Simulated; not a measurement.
# C₃H₄Se: a spread of methods and bases

Aim: run C₃H₄Se under a spread of inputs, and see what each costs and gives.

Method: the settings change from run to run; program: unnamed code, Gaussian basis.

## Step 1: The molecule

The structure was relaxed beforehand with PBE0-D4 in a triple-zeta def2 set.

SMILES `C=C1C[Se]1`, 8 atoms, charge 0, spin multiplicity 1.

Atoms are counted from 1 here; the program's logs count them from 0.

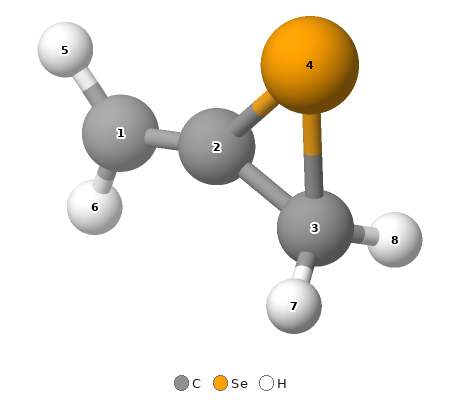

The geometry (carbon grey, selenium orange, hydrogen white); atoms are numbered from 1 in the order of the file.

## Step 2: revPBE/cc-pVTZ

This run has multiplicity 3, D4 dispersion.

Input file in.yaml:

```yaml
crystal:
  periodic: [false, false, false]
  atoms:
    - {symbol: C, position_ang: [-0.463440, 1.315786, -0.209535]}
    - {symbol: C, position_ang: [-0.123268, 0.046334, -0.270572]}
    - {symbol: C, position_ang: [0.508957, -1.047545, 0.426119]}
    - {symbol: Se, position_ang: [-0.188649, -1.473489, -1.387555]}
    - {symbol: H, position_ang: [-0.975611, 1.809344, -1.024875]}
    - {symbol: H, position_ang: [-0.230548, 1.896829, 0.676648]}
    - {symbol: H, position_ang: [1.591498, -1.067813, 0.500712]}
    - {symbol: H, position_ang: [-0.026937, -1.536647, 1.233258]}
basis:
  gaussian: {orbitals: cc-pVTZ}
magnetization: {spin_polarized: true, initial_magnetization: 2}
hamiltonian: {xc: {name: revPBE}, dispersion: d4}
output: {forces: true}
```

On the command line:

```bash
$ dft run in.yaml --threads 2 --pin off --events-out ev --progress --plain --max-ram 4352MiB
```

What it wrote (excerpt; [...] marks lines left out):

```text
Functional definition: revPBE
  name "revPBE"
  cite "Zhang & Yang, Phys. Rev. Lett. 80, 890 (1998) doi:10.1103/PhysRevLett.80.890"
  cite "Perdew, Burke & Ernzerhof, Phys. Rev. Lett. 77, 3865 (1996) doi:10.1103/PhysRevLett.77.3865"
[...]
1112 factors; their error is unknown
[...]
mean field -68516.77245719 eV, -2517.9449454653 hartree, gradient 6.1e-6 eV, S^2 2.006533; 6 other end points of the search recorded, 0 dependent functions left out
[...]
reference -68516.77250718 eV, -2517.9449473024 hartree; 29, 27 occupied and 160, 162 virtual orbitals, 1112 factors
Total energy: -68517.30840236 eV, -2517.9646410869 hartree
Atom 0 at    -0.463440     1.315786    -0.209535 Å, force    -0.197847     0.845519     0.103737 eV/Å
Atom 1 at    -0.123268     0.046334    -0.270572 Å, force    -0.247638    -0.517523    -0.877085 eV/Å
Atom 2 at     0.508957    -1.047545     0.426119 Å, force     1.542616    -0.210198     3.272889 eV/Å
Atom 3 at    -0.188649    -1.473489    -1.387555 Å, force    -1.319183    -0.667691    -3.341592 eV/Å
Atom 4 at    -0.975611     1.809344    -1.024875 Å, force    -0.163849     0.168815    -0.254121 eV/Å
Atom 5 at    -0.230548     1.896829     0.676648 Å, force     0.063956     0.357984     0.370453 eV/Å
Atom 6 at     1.591498    -1.067813     0.500712 Å, force     0.362085     0.069738     0.271916 eV/Å
Atom 7 at    -0.026937    -1.536647     1.233258 Å, force    -0.040140    -0.046644     0.453803 eV/Å
Dipole moment:    -0.006322     0.176253     0.098880 e Å
```

Run time: 17 s. Hardware: 2 threads of Arm Neoverse V1, shared host; peak memory 0.52 GiB.

Largest force 3.654 eV/Å, dipole 0.97 D, ⟨S²⟩ 2.007.

## Step 3: B3LYP/def2-SVP

This run has multiplicity 3, restricted open-shell orbitals, atoms shaken by 0.08 Å, D3(BJ) with three-body dispersion.

Input file in.yaml:

```yaml
crystal:
  periodic: [false, false, false]
  atoms:
    - {symbol: C, position_ang: [-0.584478, 1.165629, -0.320568]}
    - {symbol: C, position_ang: [-0.100183, -0.113916, -0.267746]}
    - {symbol: C, position_ang: [0.566406, -1.047900, 0.338170]}
    - {symbol: Se, position_ang: [-0.227951, -1.486143, -1.489879]}
    - {symbol: H, position_ang: [-0.898158, 1.786956, -1.009770]}
    - {symbol: H, position_ang: [-0.253564, 1.855721, 0.705626]}
    - {symbol: H, position_ang: [1.637438, -1.059084, 0.407855]}
    - {symbol: H, position_ang: [-0.016798, -1.384583, 1.166014]}
basis:
  gaussian: {orbitals: def2-SVP}
magnetization: {spin_polarized: false, initial_magnetization: 2}
hamiltonian: {xc: {name: B3LYP}, dispersion: d3bjatm}
output: {forces: true}
```

The command is unchanged.

What it wrote (excerpt; [...] marks lines left out):

```text
Functional definition: B3LYP
  name "B3LYP"
  cite "Stephens, Devlin, Chabalowski & Frisch, J. Phys. Chem. 98, 11623 (1994) doi:10.1021/j100096a001"
  cite "Becke, Phys. Rev. A 38, 3098 (1988) doi:10.1103/PhysRevA.38.3098"
  cite "Lee, Yang & Parr, Phys. Rev. B 37, 785 (1988) doi:10.1103/PhysRevB.37.785"
  cite "Vosko, Wilk & Nusair, Can. J. Phys. 58, 1200 (1980) doi:10.1139/p80-159"
[...]
950 factors; integrals over basis functions are off by at most 1.4e-3 eV
[...]
mean field -68509.69284753 eV, -2517.6847746091 hartree, gradient 1.6e-5 eV, S^2 2.000000; 5 other end points of the search recorded, 0 dependent functions left out
[...]
reference -68509.69305422 eV, -2517.6847822049 hartree; 29, 27 occupied and 65, 67 virtual orbitals, 950 factors
Total energy: -68510.00863627 eV, -2517.6963796310 hartree
Atom 0 at    -0.584478     1.165629    -0.320568 Å, force     1.082969     3.661037     7.991419 eV/Å
Atom 1 at    -0.100183    -0.113916    -0.267746 Å, force    -1.606228     1.756476    -4.642923 eV/Å
Atom 2 at     0.566406    -1.047900     0.338170 Å, force     1.792813    -3.103012     2.579196 eV/Å
Atom 3 at    -0.227951    -1.486143    -1.489879 Å, force     0.039260    -0.927487    -0.480961 eV/Å
Atom 4 at    -0.898158     1.786956    -1.009770 Å, force    -1.540912     2.720839    -4.490361 eV/Å
Atom 5 at    -0.253564     1.855721     0.705626 Å, force    -1.107576    -1.953919    -2.670492 eV/Å
Atom 6 at     1.637438    -1.059084     0.407855 Å, force     1.242037    -0.590727    -0.012519 eV/Å
Atom 7 at    -0.016798    -1.384583     1.166014 Å, force     0.097639    -1.563207     1.726640 eV/Å
Dipole moment:     0.094510     0.004508     0.051322 e Å
```

Wall time 14 s (2 threads of Arm Neoverse V1, shared host); peak memory 0.3 GiB.

Largest force 8.857 eV/Å, dipole 0.52 D.

## Step 4: PBEsol/def2-TZVP

Options: unrestricted orbitals, D3(BJ) dispersion.

Input file in.yaml:

```yaml
crystal:
  periodic: [false, false, false]
  atoms:
    - {symbol: C, position_ang: [-0.463440, 1.315786, -0.209535]}
    - {symbol: C, position_ang: [-0.123268, 0.046334, -0.270572]}
    - {symbol: C, position_ang: [0.508957, -1.047545, 0.426119]}
    - {symbol: Se, position_ang: [-0.188649, -1.473489, -1.387555]}
    - {symbol: H, position_ang: [-0.975611, 1.809344, -1.024875]}
    - {symbol: H, position_ang: [-0.230548, 1.896829, 0.676648]}
    - {symbol: H, position_ang: [1.591498, -1.067813, 0.500712]}
    - {symbol: H, position_ang: [-0.026937, -1.536647, 1.233258]}
basis:
  gaussian: {orbitals: def2-TZVP}
magnetization: {spin_polarized: true, initial_magnetization: 0}
hamiltonian: {xc: {name: PBEsol}, dispersion: d3bj}
output: {forces: true}
```

Launched as before.

What it wrote (excerpt; [...] marks lines left out):

```text
Functional definition: PBEsol
  name "PBEsol"
  cite "Perdew et al., Phys. Rev. Lett. 100, 136406 (2008) doi:10.1103/PhysRevLett.100.136406"
  cite "Perdew, Burke & Ernzerhof, Phys. Rev. Lett. 77, 3865 (1996) doi:10.1103/PhysRevLett.77.3865"
  parent pbesol
[...]
1103 factors; their error is unknown
[...]
mean field -68453.88770611 eV, -2515.6339734879 hartree, gradient 4.2e-5 eV, S^2 0.000000; 0 other end points of the search recorded, 0 dependent functions left out
[...]
reference -68453.88774140 eV, -2515.6339747848 hartree; 28, 28 occupied and 137, 137 virtual orbitals, 1103 factors
Total energy: -68453.95482194 eV, -2515.6364399493 hartree
Atom 0 at    -0.463440     1.315786    -0.209535 Å, force    -0.054474     0.166791    -0.013687 eV/Å
Atom 1 at    -0.123268     0.046334    -0.270572 Å, force     0.075266    -0.323281    -0.039875 eV/Å
Atom 2 at     0.508957    -1.047545     0.426119 Å, force    -0.077436     0.086361    -0.115939 eV/Å
Atom 3 at    -0.188649    -1.473489    -1.387555 Å, force    -0.045613    -0.106347    -0.168947 eV/Å
Atom 4 at    -0.975611     1.809344    -1.024875 Å, force    -0.171999     0.178826    -0.265831 eV/Å
Atom 5 at    -0.230548     1.896829     0.676648 Å, force     0.075754     0.193490     0.291398 eV/Å
Atom 6 at     1.591498    -1.067813     0.500712 Å, force     0.375644    -0.017955     0.031294 eV/Å
Atom 7 at    -0.026937    -1.536647     1.233258 Å, force    -0.177141    -0.177884     0.281589 eV/Å
Dipole moment:     0.092557     0.070406     0.249562 e Å
```

It took 4.5 s on 2 threads of Arm Neoverse V1, shared host.

Largest force 0.377 eV/Å, dipole 1.32 D, ⟨S²⟩ 0.000.

## Step 5: HSE06/6-31G*

Set apart from the defaults: multiplicity 3, restricted open-shell orbitals, atoms shaken by 0.03 Å, D3(BJ) with three-body dispersion.

Input file in.yaml:

```yaml
crystal:
  periodic: [false, false, false]
  atoms:
    - {symbol: C, position_ang: [-0.454785, 1.351764, -0.248847]}
    - {symbol: C, position_ang: [-0.124439, 0.080255, -0.333446]}
    - {symbol: C, position_ang: [0.494461, -1.028250, 0.393710]}
    - {symbol: Se, position_ang: [-0.204450, -1.490066, -1.415701]}
    - {symbol: H, position_ang: [-0.970817, 1.815357, -1.027399]}
    - {symbol: H, position_ang: [-0.199114, 1.925622, 0.622116]}
    - {symbol: H, position_ang: [1.559208, -1.009956, 0.471737]}
    - {symbol: H, position_ang: [0.029602, -1.484229, 1.240737]}
basis:
  gaussian: {orbitals: "6-31G*"}
magnetization: {spin_polarized: false, initial_magnetization: 2}
hamiltonian: {xc: {name: HSE06}, dispersion: d3bjatm}
```

The command is unchanged.

What it wrote (excerpt; [...] marks lines left out):

```text
Functional definition: HSE06
  name "HSE06"
  cite "Heyd, Scuseria & Ernzerhof, J. Chem. Phys. 118, 8207 (2003) doi:10.1063/1.1564060"
  cite "Krukau, Vydrov, Izmaylov & Scuseria, J. Chem. Phys. 125, 224106 (2006) doi:10.1063/1.2404663"
  cite "Heyd & Scuseria, J. Chem. Phys. 120, 7274 (2004) doi:10.1063/1.1668634"
  cite "Ernzerhof & Perdew, J. Chem. Phys. 109, 3313 (1998) doi:10.1063/1.476928"
  cite "Perdew, Burke & Ernzerhof, Phys. Rev. Lett. 77, 3865 (1996) doi:10.1103/PhysRevLett.77.3865"
  parent pbe
[...]
  # The whole range is PBE's own exchange, as in plane waves. The composition of these papers is wPBEh.
[...]
890 factors; integrals over basis functions are off by at most 9.4e-4 eV
91 factors; integrals over basis functions are off by at most 3.3e-7 eV
[...]
mean field -68500.64065291 eV, -2517.3521125924 hartree, gradient 2.9e-5 eV, S^2 2.000000; 7 other end points of the search recorded, 0 dependent functions left out
reference -68500.64067953 eV, -2517.3521135710 hartree; 29, 27 occupied and 59, 61 virtual orbitals, 890 factors
Total energy: -68500.75727071 eV, -2517.3563982178 hartree
```

It took 12 s on 2 threads of Arm Neoverse V1, shared host; peak memory 0.29 GiB.

## Step 6: RPA/aug-pcseg-2

This run has charge +1, multiplicity 2, density fitting with cc-pVTZ-jkfit, a grid of angular degree 23, the search for lower states set to full.

Input file in.yaml:

```yaml
crystal:
  periodic: [false, false, false]
  atoms:
    - {symbol: C, position_ang: [-0.463440, 1.315786, -0.209535]}
    - {symbol: C, position_ang: [-0.123268, 0.046334, -0.270572]}
    - {symbol: C, position_ang: [0.508957, -1.047545, 0.426119]}
    - {symbol: Se, position_ang: [-0.188649, -1.473489, -1.387555]}
    - {symbol: H, position_ang: [-0.975611, 1.809344, -1.024875]}
    - {symbol: H, position_ang: [-0.230548, 1.896829, 0.676648]}
    - {symbol: H, position_ang: [1.591498, -1.067813, 0.500712]}
    - {symbol: H, position_ang: [-0.026937, -1.536647, 1.233258]}
basis:
  gaussian: {orbitals: aug-pcseg-2, fitting: {mean_field: cc-pVTZ-jkfit}, final_grid: {core_spheres: 8, valence_spheres: 7, degree: 23}}
total_charge: 1
magnetization: {spin_polarized: true, initial_magnetization: 1}
hamiltonian: {xc: {name: HF}}
correlation: {method: rpa}
scf: {lower_state_search: full}
```

Same command.

What it wrote (excerpt; [...] marks lines left out):

```text
Functional definition: HF
  name "HF"
  cite "Fock, Z. Phys. 61, 126 (1930) doi:10.1007/BF01340294"
  parent pbe
[...]
564 factors; integrals over basis functions are off by at most 7.9e-1 eV
[...]
mean field -68450.08242336 eV, -2515.4941319264 hartree, gradient 1.6e-6 eV, S^2 0.905729; 6 other end points of the search recorded, 0 dependent functions left out
12 core orbitals not correlated: weight in the atoms' cores, before any rotation towards them, 1.000 or more for the frozen orbitals, at most 0.000 for the correlated occupied ones
reference -68450.08242336 eV, -2515.4941319264 hartree; 16, 15 occupied and 261, 262 virtual orbitals, 564 factors
Total energy: -68471.17331084 eV, -2516.2692077452 hartree
```

It took 40 s on 2 threads of Arm Neoverse V1, shared host; peak memory 0.61 GiB.

⟨S²⟩ 0.906. The spin excess of 0.16 shows a contaminated determinant.

[end of part 1 of 2]
